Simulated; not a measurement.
# N on the F site in CaF₂: how the atoms around it move

N on the F site in CaF₂, a crystal with space group Fm3̄m: neutral, in a supercell of 81 atoms. The atoms were relaxed with PBEsol.

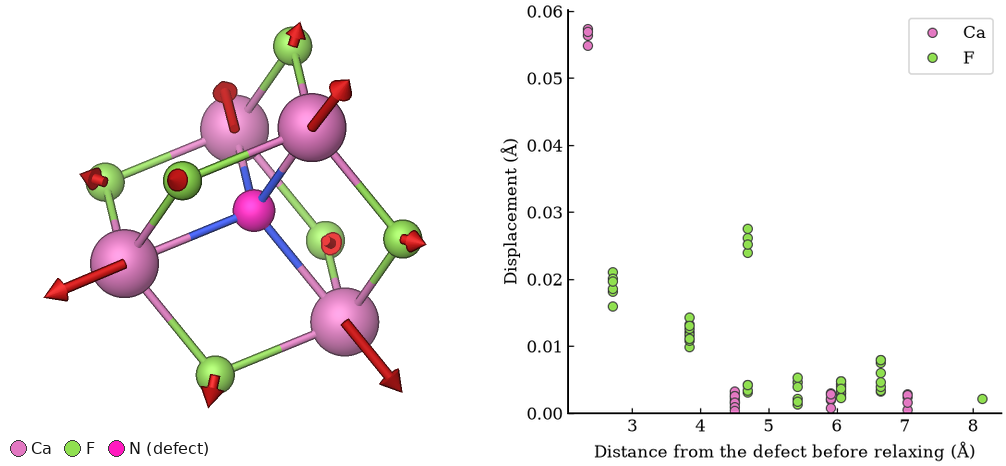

Left: the surroundings of the defect before relaxing, with arrows 26 times as long as the displacements. Right: how far each other atom moves.

The nearest neighbours of the N atom are four Ca. Their distance from it grows from 2.35 to 2.40 Å on average. The largest displacement of another atom is 0.06 Å; beyond 5.7 Å, half the shortest distance between a defect and its periodic image, no atom moves by more than 0.01 Å.

Run time: 2.6 min on 4 threads of Arm Neoverse V1, shared host (relaxation of atoms, PBEsol, Ca27NF53, 81 atoms, k-mesh 1×1×1, cutoff 420 eV).
